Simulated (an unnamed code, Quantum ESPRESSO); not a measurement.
# Rb2Te (Fm-3m): potentials for phonons, part 2 of 4

Wanted: the same phonon run on Rb2Te (Fm-3m) at several levels.

Quantum ESPRESSO 7.5; DFT LDA, scalar-relativistic, plane waves, JTH PAW pseudopotentials.

So far. Step 2 (A first look): A gap of 1.6 eV opens on this mesh, so the crystal is taken as an insulator; the start stands at -1.2 GPa. Step 4 (Ground state): The cell stands at 0.002 GPa, close enough for phonons.

### Step 5. Zone-centre response

At q = 0 one unit cell holds all displacements; symmetry groups them into irreducible representations that are solved one by one. The response to a field gives ε∞ and the Born charges, which polar modes need.

Input file ph.in:

```
phonons
 &inputph
    prefix='x',
    outdir='./tmp',
    fildyn='g.dyn',
    tr2_ph=1.0d-18,
    epsil=.true.,
 /
0.000000000 0.000000000 0.000000000
```

The run is started by

```
> OMP_NUM_THREADS=1 mpirun -n 4 ph.x -nk 4 -in ph.in > ph.out
```

The program printed:

```text
[banners, grids, parts of the stress and lines that vanish by symmetry left out]
[banner, memory and clock lines left out]
Program PHONON v.7.5

     ./tmp/x.save/

     file Rb.upf: wavefunction(s)  4S 5S 4P 0P 0D renormalized
     file Te.upf: wavefunction(s)  0S 0P renormalized

     IMPORTANT: XC functional enforced from input :
     Exchange-correlation= PW
                           (   1   4   0   0   0   0   0)
     Any further DFT definition will be discarded
     Please, verify this is what you really want

     G-vector sticks info

     Check: negative core charge=   -0.000004

     negative rho (up, down):  7.077E-03 0.000E+00
     Reading collected, re-writing distributed wavefunctions in ./tmp/

     Number and degeneracy of irreps per q-point
       N         xq(1)         xq(2)         xq(3)   N irreps
       1   0.000000000   0.000000000   0.000000000       3
        3   3   3

     Calculation of q =    0.0000000   0.0000000   0.0000000

     phonons

     bravais-lattice index     =            2
     lattice parameter (alat)  =      15.6577  a.u.
     unit-cell volume          =     959.6828 (a.u.)^3
     number of atoms/cell      =            3
     number of atomic types    =            2
     kinetic-energy cut-off    =      40.0000  Ry
     charge density cut-off    =     200.0000  Ry
     convergence threshold     =      1.0E-18
     beta                      =       0.7000
     number of iterations used =            4
     Exchange-correlation= PW
                           (   1   4   0   0   0   0   0)

     celldm(1)=   15.65775  celldm(2)=    0.00000  celldm(3)=    0.00000
     celldm(4)=    0.00000  celldm(5)=    0.00000  celldm(6)=    0.00000

     crystal axes: (cart. coord. in units of alat)
               a(1) = ( -0.5000  0.0000  0.5000 )
               a(2) = (  0.0000  0.5000  0.5000 )
               a(3) = ( -0.5000  0.5000  0.0000 )

     reciprocal axes: (cart. coord. in units 2 pi/alat)
               b(1) = ( -1.0000 -1.0000  1.0000 )
               b(2) = (  1.0000  1.0000  1.0000 )
               b(3) = ( -1.0000  1.0000 -1.0000 )

     Atoms inside the unit cell:

     Cartesian axes

     site n.  atom      mass           positions (alat units)
        1  Rb     85.4678   tau(    1) = (   -0.75000    0.75000    0.75000  )
        2  Rb     85.4678   tau(    2) = (   -0.25000    0.25000    0.25000  )
        3  Te    127.6000   tau(    3) = (    0.00000    0.00000    0.00000  )

     Computing dynamical matrix for
                    q = (   0.0000000   0.0000000   0.0000000 )

     49 Sym.Ops. (with q -> -q+G )

     G cutoff = 1242.0204  (  45767 G-vectors)     FFT grid: ( 50, 50, 50)
     G cutoff =  993.6163  (  32743 G-vectors)  smooth grid: ( 45, 45, 45)
     number of k points=    16
                       cart. coord. in units 2pi/alat
        k(    1) = (   0.0000000   0.0000000   0.0000000), wk =   0.0092593
        k(    2) = (  -0.1666667   0.1666667  -0.1666667), wk =   0.0740741
        k(    3) = (  -0.3333333   0.3333333  -0.3333333), wk =   0.0740741
        [... further k-points left out ...]

     PseudoPot. # 1 for Rb read from file:
     ./pseudo/Rb.upf
     Pseudo is Projector augmented-wave + core cor, Zval =  9.0
     Shape of augmentation charge: BESSEL
     Using radial grid of 1066 points,  5 beta functions with:
                l(1) =   0
                l(2) =   0
                l(3) =   1
                l(4) =   1
                l(5) =   2
     Q(r) pseudized with 0 coefficients

     PseudoPot. # 2 for Te read from file:
     ./pseudo/Te.upf
     Pseudo is Projector augmented-wave + core cor, Zval =  6.0
     Shape of augmentation charge: SINC**2
     Using radial grid of 1093 points,  4 beta functions with:
                l(1) =   0
                l(2) =   0
                l(3) =   1
                l(4) =   1
     Q(r) pseudized with 0 coefficients

     Mode symmetry, O_h (m-3m)  point group:

     Electric field:
     Dielectric constant
     Born effective charges as d Force / d E

     Atomic displacements:
     There are    3 irreducible representations

     Representation     1      3 modes -  To be done

     Representation     2      3 modes -  To be done

     Representation     3      3 modes -  To be done

     Alpha used in Ewald sum =   1.9000

     negative rho (up, down):  7.077E-03 0.000E+00

     Electric Fields Calculation

      thresh= 1.000E-02 alpha_mix =  0.700 |ddv_scf|^2 =  1.757E-07

      thresh= 4.192E-05 alpha_mix =  0.700 |ddv_scf|^2 =  3.026E-08

      thresh= 1.739E-05 alpha_mix =  0.700 |ddv_scf|^2 =  1.768E-10

      thresh= 1.330E-06 alpha_mix =  0.700 |ddv_scf|^2 =  1.381E-11

      thresh= 3.717E-07 alpha_mix =  0.700 |ddv_scf|^2 =  3.389E-13

      thresh= 5.822E-08 alpha_mix =  0.700 |ddv_scf|^2 =  5.345E-16

      thresh= 2.312E-09 alpha_mix =  0.700 |ddv_scf|^2 =  2.602E-17

      thresh= 5.101E-10 alpha_mix =  0.700 |ddv_scf|^2 =  3.828E-19

     End of electric fields calculation

          Dielectric constant in cartesian axis

          (       3.604290055       0.000000000       0.000000000 )
          (       0.000000000       3.604290055       0.000000000 )
          (       0.000000000       0.000000000       3.604290055 )

          Effective charges (d Force / dE) in cartesian axis without acoustic sum rule applied (asr)

           atom    1  Rb    Mean Z*:        0.94207
      Ex  (        0.94207        0.00000       -0.00000 )
      Ey  (       -0.00000        0.94207        0.00000 )
      Ez  (        0.00000        0.00000        0.94207 )
           atom    2  Rb    Mean Z*:        0.94207
      Ex  (        0.94207        0.00000       -0.00000 )
      Ey  (        0.00000        0.94207        0.00000 )
      Ez  (       -0.00000        0.00000        0.94207 )
           atom    3  Te    Mean Z*:       -1.87828
      Ex  (       -1.87828        0.00000        0.00000 )
      Ey  (        0.00000       -1.87828        0.00000 )
      Ez  (        0.00000        0.00000       -1.87828 )

          Effective charges Sum: Mean:        0.00586
              0.00586        0.00000       -0.00000
              0.00000        0.00586        0.00000
              0.00000        0.00000        0.00586

          Effective charges (d Force / dE) in cartesian axis with asr applied:
           atom    1  Rb    Mean Z*:        0.94012
      E*x (        0.94012       -0.00000       -0.00000 )
      E*y (       -0.00000        0.94012        0.00000 )
      E*z (        0.00000        0.00000        0.94012 )
           atom    2  Rb    Mean Z*:        0.94012
      E*x (        0.94012       -0.00000       -0.00000 )
      E*y (       -0.00000        0.94012        0.00000 )
      E*z (       -0.00000        0.00000        0.94012 )
           atom    3  Te    Mean Z*:       -1.88024
      E*x (       -1.88024        0.00000        0.00000 )
      E*y (        0.00000       -1.88024       -0.00000 )
      E*z (        0.00000       -0.00000       -1.88024 )

     Representation #   1 modes #   1   2   3

     Self-consistent Calculation

      thresh= 1.000E-02 alpha_mix =  0.700 |ddv_scf|^2 =  2.134E-07

      thresh= 4.619E-05 alpha_mix =  0.700 |ddv_scf|^2 =  3.268E-08

      thresh= 1.808E-05 alpha_mix =  0.700 |ddv_scf|^2 =  3.946E-11

      thresh= 6.282E-07 alpha_mix =  0.700 |ddv_scf|^2 =  5.211E-13

      thresh= 7.218E-08 alpha_mix =  0.700 |ddv_scf|^2 =  2.981E-15

      thresh= 5.460E-09 alpha_mix =  0.700 |ddv_scf|^2 =  5.160E-17

[...]
End of self-consistent calculation

     Convergence has been achieved

     Representation #   2 modes #   4   5   6

     Self-consistent Calculation

[...]
End of self-consistent calculation

     Convergence has been achieved

     Representation #   3 modes #   7   8   9

     Self-consistent Calculation

[...]
thresh= 3.289E-05 alpha_mix =  0.700 |ddv_scf|^2 =  1.509E-08

      thresh= 1.228E-05 alpha_mix =  0.700 |ddv_scf|^2 =  1.979E-10

      thresh= 1.407E-06 alpha_mix =  0.700 |ddv_scf|^2 =  5.519E-12

      thresh= 2.349E-07 alpha_mix =  0.700 |ddv_scf|^2 =  8.482E-14

      thresh= 2.912E-08 alpha_mix =  0.700 |ddv_scf|^2 =  1.562E-16

      thresh= 1.250E-09 alpha_mix =  0.700 |ddv_scf|^2 =  6.669E-18

      thresh= 2.582E-10 alpha_mix =  0.700 |ddv_scf|^2 =  1.152E-20

     End of self-consistent calculation

     Convergence has been achieved

     Number of q in the star =    1
     List of q in the star:
          1   0.000000000   0.000000000   0.000000000

          Dielectric constant in cartesian axis

          (       3.604290055       0.000000000       0.000000000 )
          (       0.000000000       3.604290055       0.000000000 )
          (       0.000000000       0.000000000       3.604290055 )

          Effective charges (d Force / dE) in cartesian axis without acoustic sum rule applied (asr)

           atom    1  Rb    Mean Z*:        0.94207
      Ex  (        0.94207        0.00000       -0.00000 )
      Ey  (       -0.00000        0.94207        0.00000 )
      Ez  (        0.00000        0.00000        0.94207 )
           atom    2  Rb    Mean Z*:        0.94207
      Ex  (        0.94207        0.00000       -0.00000 )
      Ey  (        0.00000        0.94207        0.00000 )
      Ez  (       -0.00000        0.00000        0.94207 )
           atom    3  Te    Mean Z*:       -1.87828
      Ex  (       -1.87828        0.00000        0.00000 )
      Ey  (        0.00000       -1.87828        0.00000 )
      Ez  (        0.00000        0.00000       -1.87828 )

          Effective charges Sum: Mean:        0.00586
              0.00586        0.00000       -0.00000
              0.00000        0.00586        0.00000
              0.00000        0.00000        0.00586

          Effective charges (d Force / dE) in cartesian axis with asr applied:
           atom    1  Rb    Mean Z*:        0.94012
      E*x (        0.94012       -0.00000       -0.00000 )
      E*y (       -0.00000        0.94012        0.00000 )
      E*z (        0.00000        0.00000        0.94012 )
           atom    2  Rb    Mean Z*:        0.94012
      E*x (        0.94012       -0.00000       -0.00000 )
      E*y (       -0.00000        0.94012        0.00000 )
      E*z (       -0.00000        0.00000        0.94012 )
           atom    3  Te    Mean Z*:       -1.88024
      E*x (       -1.88024        0.00000        0.00000 )
      E*y (        0.00000       -1.88024       -0.00000 )
      E*z (        0.00000       -0.00000       -1.88024 )

     Diagonalizing the dynamical matrix

     q = (    0.000000000   0.000000000   0.000000000 )

 **************************************************************************
     freq (    1) =       0.006383 [THz] =       0.212911 [cm-1]
     freq (    2) =       0.006383 [THz] =       0.212911 [cm-1]
     freq (    3) =       0.006383 [THz] =       0.212911 [cm-1]
     freq (    4) =       2.279973 [THz] =      76.051700 [cm-1]
     freq (    5) =       2.279973 [THz] =      76.051700 [cm-1]
     freq (    6) =       2.279973 [THz] =      76.051700 [cm-1]
     freq (    7) =       2.716140 [THz] =      90.600662 [cm-1]
     freq (    8) =       2.716140 [THz] =      90.600662 [cm-1]
     freq (    9) =       2.716140 [THz] =      90.600662 [cm-1]
 **************************************************************************

     Mode symmetry, O_h (m-3m)  point group:

     freq (   1-   3) =          0.2  [cm-1]   --> T_1u G_15  G_4- I
     freq (   4-   6) =         76.1  [cm-1]   --> T_2g G_25' G_5+ R
     freq (   7-   9) =         90.6  [cm-1]   --> T_1u G_15  G_4- I
```

Read from the output:

| Property | Result |
| --- | --- |
| miss of the charge sum rule | 0.005860 e |
| largest acoustic frequency at the zone centre before the sum rule | 0.21 cm⁻¹ |
| highest optical zone-centre mode (no LO-TO term) | 90.6 cm⁻¹ |
| lowest optical zone-centre mode | 76.05 cm⁻¹ |
| mean high-frequency dielectric constant | 3.604 |
| largest Born charge in size (third of the trace) | 1.878 e |

Optical modes; normalised displacements of the dynamical-matrix file. The modes at Γ (shares of kinetic energy by element, %):

| mode | frequency (cm⁻¹) | symmetry | Rb % | Te % |
| --- | --- | --- | --- | --- |
| 1 | 76.1 | T2g | 100 | 0 |
| 2 | 76.1 | T2g | 100 | 0 |
| 3 | 76.1 | T2g | 100 | 0 |
| 4 | 90.6 | T1u | 43 | 57 |
| 5 | 90.6 | T1u | 43 | 57 |
| 6 | 90.6 | T1u | 43 | 57 |

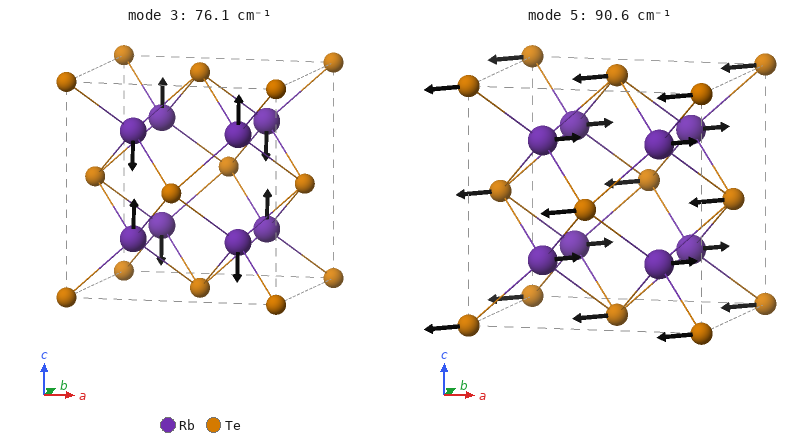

Displacement patterns of modes 3 and 5 at Γ; arrows are exaggerated. Some periodic images of atoms are drawn too.

Born charge (rows field, columns displacement), before the sum rule (e), principal values of the symmetric part by kind of site:

| atom | atoms with these values | low | middle | high | mean |
| --- | --- | --- | --- | --- | --- |
| Rb1 | 2 | 0.94 | 0.94 | 0.94 | 0.94 |
| Te3 | 1 | -1.88 | -1.88 | -1.88 | -1.88 |

In full for Rb1:

```
0.94 0.00 0.00
0.00 0.94 0.00
0.00 0.00 0.94
```

High-frequency dielectric tensor:

```
3.60 0.00 0.00
0.00 3.60 0.00
0.00 0.00 3.60
```

The acoustic modes at Γ come out as far as 0.2 cm⁻¹ from zero, where they should vanish, a small numerical error; the Born charges miss their sum rule by 0.0059 e, which is good.

### Step 6. Zone-centre analysis

A rigid shift of the crystal must cost nothing, but grids and finite bases break this; the acoustic sum rule is imposed before the matrix is diagonalised again. With Born charges the intensities follow, and the static dielectric tensor.

Input file dynmat.in:

```
 &input
    fildyn='g.dyn',
    asr='simple',
    lperm=.true.,
 /
```

The run is started by

```
> dynmat.x -in dynmat.in > dynmat.out
```

The program printed:

```text
[banner, memory and clock lines left out]
Program DYNMAT v.7.5

     Reading Dynamical Matrix from file g.dyn
     ...Force constants read
     ...epsilon and Z* read
     A direction for q was not specified:TO-LO splitting will be absent

     Polarizability (A^3 units)
     multiply by 0.535304 for Clausius-Mossotti correction
        29.472068    0.000000    0.000000
         0.000000   29.472068    0.000000
         0.000000    0.000000   29.472068

     IR activities are in (D/A)^2/amu units

# mode   [cm-1]    [THz]      IR
    1     -0.00   -0.0000    0.0000
    2     -0.00   -0.0000    0.0000
    3      0.00    0.0000    0.0000
    4     76.05    2.2800    0.0000
    5     76.05    2.2800    0.0000
    6     76.05    2.2800    0.0000
    7     90.60    2.7161    1.1164
    8     90.60    2.7161    1.1164
    9     90.60    2.7161    1.1164

Electronic dielectric permittivity tensor (relative, adimensional)
         3.604290    0.000000    0.000000
         0.000000    3.604290    0.000000
         0.000000    0.000000    3.604290

 ... with zone-center polar mode contributions
         5.644024    0.000000    0.000000
         0.000000    5.644024    0.000000
         0.000000    0.000000    5.644024

[end of the log left out, with the tail of the file of modes that dynmat.x writes under the same name]
```

This step gave:

* mean static dielectric constant: 5.644

Zone-centre frequencies as printed; negative means imaginary. Modes:

| mode | frequency (cm⁻¹) |
| --- | --- |
| 1 | 0 |
| 2 | 0 |
| 3 | 0 |
| 4 | 76.05 |
| 5 | 76.05 |
| 6 | 76.05 |
| 7 | 90.6 |
| 8 | 90.6 |
| 9 | 90.6 |

Degenerate modes summed, no LO-TO term. Lines of the infrared spectrum (strongest = 100):

| position (cm⁻¹) | lines merged | label | IR intensity, relative |
| --- | --- | --- | --- |
| 76 | 3 | T2g | 0.0 |
| 91 | 3 | T1u | 100 |

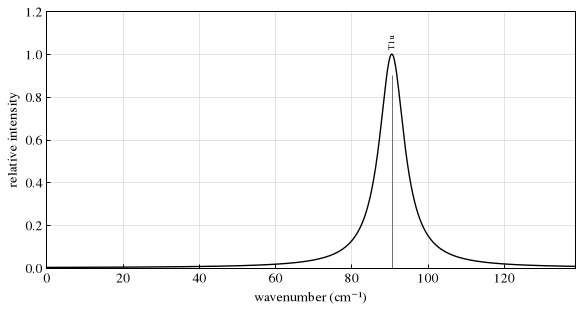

The infrared spectrum, broadened with Lorentzians of width 8 cm⁻¹; bars mark the lines.

Static dielectric tensor (ions relaxed, fixed cell):

```
5.64 0.00 0.00
0.00 5.64 0.00
0.00 0.00 5.64
```

The rule moves no optical mode by more than 0.1 cm⁻¹.

### Step 7. Modes along a direction of q (1 0 0)

A longitudinal polar mode sets up a macroscopic field that stiffens it; the term hangs on the direction from which q goes to zero.

Input file dynmat.in:

```
 &input
    fildyn='g.dyn',
    asr='simple',
    q(1)=1.0,
    q(2)=0.0,
    q(3)=0.0,
 /
```

The run is started by

```
> dynmat.x -in dynmat.in > dynmat.out
```

The program printed:

```text
[banner, memory and clock lines left out]
Program DYNMAT v.7.5

     Reading Dynamical Matrix from file g.dyn
     ...Force constants read
     ...epsilon and Z* read

     Polarizability (A^3 units)
     multiply by 0.535304 for Clausius-Mossotti correction
        29.472068    0.000000    0.000000
         0.000000   29.472068    0.000000
         0.000000    0.000000   29.472068

     IR activities are in (D/A)^2/amu units

# mode   [cm-1]    [THz]      IR
    1     -0.00   -0.0000    0.0000
    2     -0.00   -0.0000    0.0000
    3     -0.00   -0.0000    0.0000
    4     76.05    2.2800    0.0000
    5     76.05    2.2800    0.0000
    6     76.05    2.2800    0.0000
    7     90.60    2.7161    1.1164
    8     90.60    2.7161    1.1164
    9    113.37    3.3989    1.1164

[end of the log left out, with the tail of the file of modes that dynmat.x writes under the same name]
```

Read from the output:

```
highest mode moved by the LO-TO term : 113.4 cm⁻¹
```

Zone-centre frequencies as printed; negative means imaginary. Modes:

| mode | frequency (cm⁻¹) |
| --- | --- |
| 1 | 0 |
| 2 | 0 |
| 3 | 0 |
| 4 | 76.05 |
| 5 | 76.05 |
| 6 | 76.05 |
| 7 | 90.6 |
| 8 | 90.6 |
| 9 | 113.4 |

The field moves one mode, from 91 to 113 cm⁻¹; the others stay.

(Continued in part 3 of 4.)

[Host names and launcher messages were left out of these logs when they were recorded.]

[Logs are printed without paths, hosts, clocks, repeated set-up lines and the standing remarks that a program may print on its own settings, such as how far it seeks lower states.]

[Hosts, paths, dates, database ids (printed as entryN), source tags and the programs' standing remarks are cut or masked in the printed files.]
